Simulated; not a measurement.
# SiH₄ (singlet): correlated methods under varied settings at distance Si1–H5 = 3.232 Å

What do other methods and options give for SiH₄ (singlet) at this geometry, and how long do they take?

Method: the settings change from run to run; program: unnamed code, Gaussian basis.

22 further runs of the same task are left out: 18 that didn't finish, 4 set aside as unsound or not needed.

## (1) The system

The geometry derives from a PBE0/def2-TZVP stationary point (not a proven minimum). One bond is set to the value named and the two fragments are kept rigid.

5 atoms, charge 0, spin multiplicity 1.

Atoms are counted from 1 here; the program's logs count them from 0.

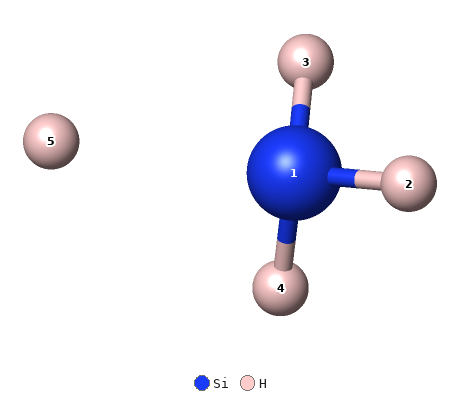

The structure; silicon blue, hydrogen pink; atoms are numbered from 1 in the order of the file.

## (2) MRCISD+Q(4,6)/6-31G

in.yaml

```yaml
crystal:
  periodic: [false, false, false]
  atoms:
    - {symbol: Si, position_ang: [-0.031709, 0.031761, 0.031513]}
    - {symbol: H, position_ang: [0.824141, 0.890506, 0.888343]}
    - {symbol: H, position_ang: [-0.891260, -0.822663, 0.888958]}
    - {symbol: H, position_ang: [-0.886438, 0.887296, -0.829637]}
    - {symbol: H, position_ang: [1.837092, -1.840141, -1.825740]}
basis:
  gaussian: {orbitals: 6-31G}
correlation: {method: fic_mrcisd_q, electrons: outside_noble_gas, active_space: {window: {electrons: 4, orbitals: 6}}}
scf: {lower_state_search: light}
```

Started as:

```sh
> dft run in.yaml --threads 1 --pin off --events-out ev --progress --plain --max-ram 2393MiB
```

The log of the run:

```text
Functional definition: HF
  name "HF"
  cite "Fock, Z. Phys. 61, 126 (1930) doi:10.1007/BF01340294"
  parent pbe
  exchange = exact_x
  correlation = 0
268 factors; integrals over basis functions are off by at most 1.9e-4 eV
mean field evaluation 1: about -7917.5415 eV, gradient 9.8e0 eV
mean field evaluation 2: about -7917.5399 eV, gradient 9.8e0 eV
mean field evaluation 4: about -7918.1439 eV, gradient 1.2e0 eV
mean field evaluation 8: about -7918.1524 eV, gradient 3.2e-6 eV
mean field evaluation 16: about -7914.2630 eV, gradient 3.0e-4 eV
mean field -7918.15238361 eV, -290.9867329812 hartree, gradient 2.4e-6 eV, S^2 0.000000; 1 other end points of the search recorded, 0 dependent functions left out; unrestricted orbitals would lower it
reference -7918.15238361 eV, -290.9867329812 hartree; 9, 9 occupied and 12, 12 virtual orbitals, 268 factors
state -7921.03083503 eV, -291.0925141198 hartree
contracted CI cycle   1: correlation 0.00000000 eV, 0.0000000000 hartree, residual 7.56e0 eV
contracted CI cycle   2: correlation -1.28901985 eV, -0.0473706058 hartree, residual 1.32e0 eV
contracted CI cycle   3: correlation -1.33980803 eV, -0.0492370369 hartree, residual 3.59e-1 eV
contracted CI cycle   4: correlation -1.34255822 eV, -0.0493381045 hartree, residual 1.05e-1 eV
contracted CI cycle   5: correlation -1.34277877 eV, -0.0493462096 hartree, residual 3.34e-2 eV
contracted CI cycle   6: correlation -1.34280239 eV, -0.0493470778 hartree, residual 1.06e-2 eV
contracted CI cycle   7: correlation -1.34280503 eV, -0.0493471745 hartree, residual 3.23e-3 eV
contracted CI cycle   8: correlation -1.34280528 eV, -0.0493471837 hartree, residual 9.67e-4 eV
state -7921.03083503 eV, -291.0925141198 hartree; corrected -7922.42508376 eV, -291.1437518155 hartree
Total energy: -7922.42508376 eV, -291.1437518155 hartree
```

Wall time 1.1 s (1 thread of Arm Neoverse V1, shared host).

From the report: 225 determinants; active occupations 1.97, 1.46, 0.54, 0.02, 0.00, 0.00.

## (3) BCCD(T) on UHF/STO-3G

Changes to in.yaml since step 2:

```diff
@@ -9,4 +9,5 @@
 basis:
-  gaussian: {orbitals: 6-31G}
-correlation: {method: fic_mrcisd_q, electrons: outside_noble_gas, active_space: {window: {electrons: 4, orbitals: 6}}}
-scf: {lower_state_search: light}
+  gaussian: {orbitals: STO-3G, point_charges: [{charge: -0.50, position_ang: [4.696, 0.511, 0.043]}]}
+magnetization: {spin_polarized: true, initial_magnetization: 0}
+correlation: {method: bccd_t, electrons: outside_noble_gas, diis_vectors: 4}
+scf: {lower_state_search: full}
```

The command is unchanged.

The log of the run:

```text
Functional definition: HF
  name "HF"
  cite "Fock, Z. Phys. 61, 126 (1930) doi:10.1007/BF01340294"
  parent pbe
  exchange = exact_x
  correlation = 0
140 factors; integrals over basis functions are off by at most 3.3e-5 eV
mean field evaluation 1: about -7820.6844 eV, gradient 1.0e1 eV
mean field evaluation 2: about -7820.6842 eV, gradient 1.0e1 eV
mean field evaluation 4: about -7825.2208 eV, gradient 1.5e0 eV
mean field evaluation 8: about -7825.2485 eV, gradient 7.5e-3 eV
mean field evaluation 16: about -7829.8469 eV, gradient 8.0e-6 eV
mean field evaluation 32: about -7829.8415 eV, gradient 9.9e-7 eV
mean field evaluation 64: about -7829.8390 eV, gradient 5.8e-4 eV
mean field evaluation 96: about -7829.8428 eV, gradient 4.1e-1 eV
mean field evaluation 128: about -7822.2261 eV, gradient 4.6e-2 eV
mean field -7829.84151586 eV, -287.7413684506 hartree, gradient 3.8e-7 eV, S^2 0.987913; 8 other end points of the search recorded, 0 dependent functions left out
5 core orbitals not correlated: weight in the atoms' cores, before any rotation towards them, 1.000 or more for the frozen orbitals, at most 0.000 for the correlated occupied ones
reference -7829.84151586 eV, -287.7413684506 hartree; 4, 4 occupied and 4, 4 virtual orbitals, 140 factors
second order -0.95270359 eV of doubles, -0.00000000 eV of singles
cycle   1  -1.28072620 eV  change   -3.3e-1 eV  update   4.8e-2
cycle   2  -1.47020950 eV  change   -1.9e-1 eV  update   1.9e-2
cycle   3  -1.47305553 eV  change   -2.8e-3 eV  update   4.1e-3
cycle   4  -1.47615622 eV  change   -3.1e-3 eV  update   2.5e-3
cycle   5  -1.47562631 eV  change    5.3e-4 eV  update   2.2e-3
cycle   6  -1.47655179 eV  change   -9.3e-4 eV  update   2.1e-3
cycle   7  -1.48085597 eV  change   -4.3e-3 eV  update   2.1e-3
cycle   8  -1.48874638 eV  change   -7.9e-3 eV  update   1.8e-3
cycle   9  -1.49418176 eV  change   -5.4e-3 eV  update   2.2e-3
cycle  10  -1.50419967 eV  change   -1.0e-2 eV  update   4.7e-3
cycle  11  -1.50406158 eV  change    1.4e-4 eV  update   6.4e-3
cycle  12  -1.50276920 eV  change    1.3e-3 eV  update   6.4e-3
cycle  13  -1.49529251 eV  change    7.5e-3 eV  update   5.7e-3
cycle  14  -1.49500592 eV  change    2.9e-4 eV  update   1.4e-3
cycle  15  -1.49648546 eV  change   -1.5e-3 eV  update   2.4e-4
cycle  16  -1.49645058 eV  change    3.5e-5 eV  update   9.5e-5
cycle  17  -1.49642980 eV  change    2.1e-5 eV  update   2.2e-5
cycle  18  -1.49640229 eV  change    2.8e-5 eV  update   1.1e-5
cycle  19  -1.49639181 eV  change    1.0e-5 eV  update   4.6e-6
cycle  20  -1.49639552 eV  change   -3.7e-6 eV  update   2.1e-6
perturbative correction -0.01758767 eV, -0.0006463350 hartree
Total energy: -7831.35549905 eV, -287.7970063066 hartree
```

It took 0.31 s on 1 thread of Arm Neoverse V1, shared host.

From the report: ⟨S²⟩ of the determinant 0.988 (pure singlet: 0.00); correlation -1.5140 eV; largest double amplitude 0.28. The determinant is far from a pure spin state, so its energy mixes those of several spin states (harmless only where they are near-degenerate, as at dissociation).

## (4) MRCISD+Q(relaxed)(4,5)/6-31G

in.yaml

```yaml
crystal:
  periodic: [false, false, false]
  atoms:
    - {symbol: Si, position_ang: [-0.031709, 0.031761, 0.031513]}
    - {symbol: H, position_ang: [0.824141, 0.890506, 0.888343]}
    - {symbol: H, position_ang: [-0.891260, -0.822663, 0.888958]}
    - {symbol: H, position_ang: [-0.886438, 0.887296, -0.829637]}
    - {symbol: H, position_ang: [1.837092, -1.840141, -1.825740]}
basis:
  gaussian: {orbitals: 6-31G}
correlation: {method: fic_mrcisd_q_relaxed, electrons: valence, active_space: {window: {electrons: 4, orbitals: 5}}}
```

Launched as before.

The log of the run:

```text
Functional definition: HF
  name "HF"
  cite "Fock, Z. Phys. 61, 126 (1930) doi:10.1007/BF01340294"
  parent pbe
  exchange = exact_x
  correlation = 0
268 factors; integrals over basis functions are off by at most 1.9e-4 eV
mean field evaluation 1: about -7917.5415 eV, gradient 9.8e0 eV
mean field evaluation 2: about -7917.5399 eV, gradient 9.8e0 eV
mean field evaluation 4: about -7918.1439 eV, gradient 1.2e0 eV
mean field evaluation 8: about -7918.1524 eV, gradient 3.2e-6 eV
mean field evaluation 16: about -7914.2630 eV, gradient 3.0e-4 eV
mean field -7918.15238361 eV, -290.9867329812 hartree, gradient 2.4e-6 eV, S^2 0.000000; 1 other end points of the search recorded, 0 dependent functions left out; unrestricted orbitals would lower it
reference -7918.15238361 eV, -290.9867329812 hartree; 9, 9 occupied and 12, 12 virtual orbitals, 268 factors
state -7920.99230823 eV, -291.0910982861 hartree
contracted CI cycle   1: correlation 0.00000000 eV, 0.0000000000 hartree, residual 7.65e0 eV
contracted CI cycle   2: correlation -1.32356998 eV, -0.0486402996 hartree, residual 1.36e0 eV
contracted CI cycle   3: correlation -1.37560998 eV, -0.0505527343 hartree, residual 4.44e-1 eV
contracted CI cycle   4: correlation -1.37963943 eV, -0.0507008138 hartree, residual 1.86e-1 eV
contracted CI cycle   5: correlation -1.38052511 eV, -0.0507333621 hartree, residual 7.08e-2 eV
contracted CI cycle   6: correlation -1.38063987 eV, -0.0507375794 hartree, residual 2.72e-2 eV
contracted CI cycle   7: correlation -1.38065658 eV, -0.0507381935 hartree, residual 1.15e-2 eV
contracted CI cycle   8: correlation -1.38065974 eV, -0.0507383096 hartree, residual 4.58e-3 eV
contracted CI cycle   9: correlation -1.38066023 eV, -0.0507383274 hartree, residual 1.71e-3 eV
contracted CI cycle  10: correlation -1.38066029 eV, -0.0507383299 hartree, residual 7.51e-4 eV
state -7920.99230823 eV, -291.0910982861 hartree; corrected -7922.42742708 eV, -291.1438379309 hartree
Total energy: -7922.42742708 eV, -291.1438379309 hartree
```

Wall time 0.67 s (1 thread of Arm Neoverse V1, shared host).

From the report: 100 determinants; active occupations 1.97, 1.46, 0.54, 0.02, 0.00.

## (5) CASSCF(4,6)/6-31G

Changes to in.yaml since step 4:

```diff
@@ -9,3 +9,4 @@
 basis:
-  gaussian: {orbitals: 6-31G}
-correlation: {method: fic_mrcisd_q_relaxed, electrons: valence, active_space: {window: {electrons: 4, orbitals: 5}}}
+  gaussian: {orbitals: 6-31G, fitting: {mean_field: def2-universal-jkfit}, point_charges: [{charge: -1.00, position_ang: [6.435, 0.198, -0.311]}]}
+correlation: {active_space: {window: {electrons: 4, orbitals: 6}}}
+accuracy: high
```

Same command.

The log of the run:

```text
Functional definition: HF
  name "HF"
  cite "Fock, Z. Phys. 61, 126 (1930) doi:10.1007/BF01340294"
  parent pbe
  exchange = exact_x
  correlation = 0
200 factors; integrals over basis functions are off by at most 1.8e-1 eV
mean field evaluation 1: about -7917.6480 eV, gradient 8.3e0 eV
mean field evaluation 2: about -7918.0167 eV, gradient 2.7e0 eV
mean field evaluation 4: about -7918.0736 eV, gradient 1.3e-1 eV
mean field -7918.07375308 eV, -290.9838433624 hartree, gradient 2.5e-8 eV, S^2 0.000000; 0 other end points of the search recorded, 0 dependent functions left out
reference -7918.07375308 eV, -290.9838433624 hartree; 9, 9 occupied and 12, 12 virtual orbitals, 200 factors
state -7921.04592351 eV, -291.0930686114 hartree
Total energy: -7921.04592351 eV, -291.0930686114 hartree
```

Run time: 0.58 s. Hardware: 1 thread of Arm Neoverse V1, shared host.

From the report: 225 determinants; active occupations 1.97, 1.44, 0.56, 0.02, 0.00, 0.00.

## (6) CASCI(2,2)/6-31G

in.yaml

```yaml
crystal:
  periodic: [false, false, false]
  atoms:
    - {symbol: Si, position_ang: [-0.031709, 0.031761, 0.031513]}
    - {symbol: H, position_ang: [0.824141, 0.890506, 0.888343]}
    - {symbol: H, position_ang: [-0.891260, -0.822663, 0.888958]}
    - {symbol: H, position_ang: [-0.886438, 0.887296, -0.829637]}
    - {symbol: H, position_ang: [1.837092, -1.840141, -1.825740]}
basis:
  gaussian: {orbitals: 6-31G, fitting: {mean_field: def2-universal-jkfit}, point_charges: [{charge: -0.50, position_ang: [5.902, -0.192, -0.650]}]}
correlation: {active_space: {window: {electrons: 2, orbitals: 2}, fixed_orbitals: true}}
output: {forces: true}
```

The command is unchanged.

The log of the run:

```text
Functional definition: HF
  name "HF"
  cite "Fock, Z. Phys. 61, 126 (1930) doi:10.1007/BF01340294"
  parent pbe
  exchange = exact_x
  correlation = 0
200 factors; integrals over basis functions are off by at most 1.8e-1 eV
mean field evaluation 1: about -7917.6209 eV, gradient 8.7e0 eV
mean field evaluation 2: about -7918.0210 eV, gradient 3.0e0 eV
mean field evaluation 4: about -7918.0890 eV, gradient 1.4e-1 eV
mean field -7918.08918434 eV, -290.9844104508 hartree, gradient 1.3e-6 eV, S^2 0.000000; 0 other end points of the search recorded, 0 dependent functions left out
reference -7918.08918434 eV, -290.9844104508 hartree; 9, 9 occupied and 12, 12 virtual orbitals, 200 factors
state -7920.08534538 eV, -291.0577680162 hartree
the calculation of the forces begins
Total energy: -7920.08534538 eV, -291.0577680162 hartree
Atom 0 at    -0.031709     0.031761     0.031513 Å, force     0.553504    -0.411034    -0.416369 eV/Å
Atom 1 at     0.824141     0.890506     0.888343 Å, force     0.120589     0.080972     0.083958 eV/Å
Atom 2 at    -0.891260    -0.822663     0.888958 Å, force    -0.158721    -0.157167     0.124116 eV/Å
Atom 3 at    -0.886438     0.887296    -0.829637 Å, force    -0.154888     0.118547    -0.156577 eV/Å
Atom 4 at     1.837092    -1.840141    -1.825740 Å, force    -0.356869     0.372757     0.368564 eV/Å
Dipole moment:     0.087802    -0.040956    -0.044035 e Å
```

Wall time 0.09 s (1 thread of Arm Neoverse V1, shared host).

From the report: 4 determinants; active occupations 1.51, 0.49.

[end of part 1 of 2]
